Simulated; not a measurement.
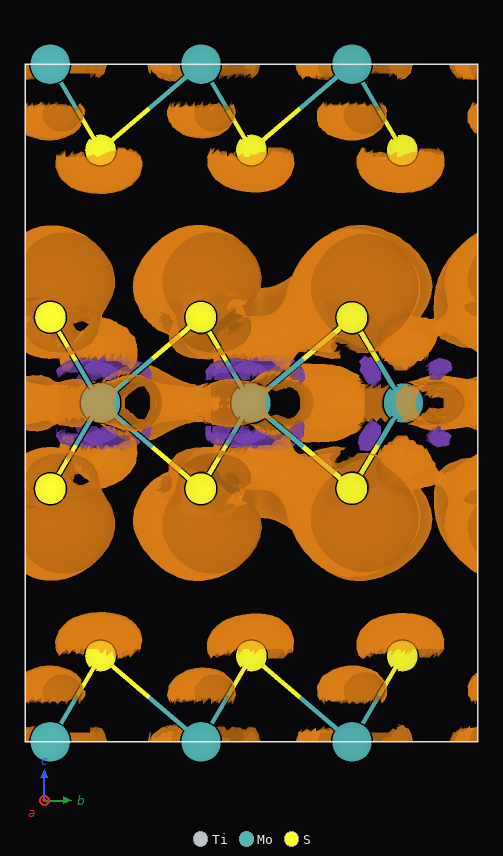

The picture shows: Ti on a molybdenum site in MoS2 (54-site supercell, charge −1 at the neutral defect's positions). Change of density from the neutral defect, for each electron added, positive where density is gained: orange surfaces at +0.0015 and purple ones at −0.0015 1/Å³, in the supercell (defect at the centre) seen along the a axis (the regions close to the nuclei are left out). Cores are masked to 1.0 Å (Ti), 1.0 Å (Mo) and 0.7 Å (S).

Host space group P6_3/mmc; k mesh 3×3×1, Gaussian smearing of 0.05 eV; spin-polarised; the charge is compensated by a uniform background, with no correction for the cell's size. The defect started at one place with small seeded moments; other sites and spin states weren't tried.

All numbers below come from DFT PBE, scalar-relativistic, plane waves, PAW.

In a PAW calculation such maps are meaningful between the atoms, not at the nuclei.

Q: Where does the charge come from or go?

A: The map is the change of the whole density, so it holds the host's screening as well as the carrier: about 30 % of it stands above the even share that like atoms far from the site hold, and about 20 % lies on the seven atoms within 2.5 Å of the site, out of 54.
- Shares are sums over atomic cells sized by the Bader volumes.
- Neither charge state keeps a moment in this calculation; in the one with an odd electron count both spins share partly filled bands, which isn't shown to be the ground state.
- The charged cell has no gap at its Fermi level and the moment changes by less than the charge: the charge is exchanged largely with partly filled bands or levels, so in this small cell it isn't a clean charge state of the defect, whatever the isolated defect does.
- The neutral cell has no gap at its Fermi level: its highest electrons sit in a partly filled band, so moments needn't be whole; PBE's narrow gaps, its spreading of carriers and the small cell can add to this.

Cost: 4 timed runs behind this (inputs of 54 atoms) took 4.6 s to 2.9 min of wall time each, on 8 threads of Intel Xeon Platinum 8488C (Sapphire Rapids). Launch command: `dft run input.yaml --threads 8 --pin off --max-ram 16384MiB --backend cpu --events-out ev --progress --plain --runs-dir out`. The machines were shared with other jobs. The program was a development build.
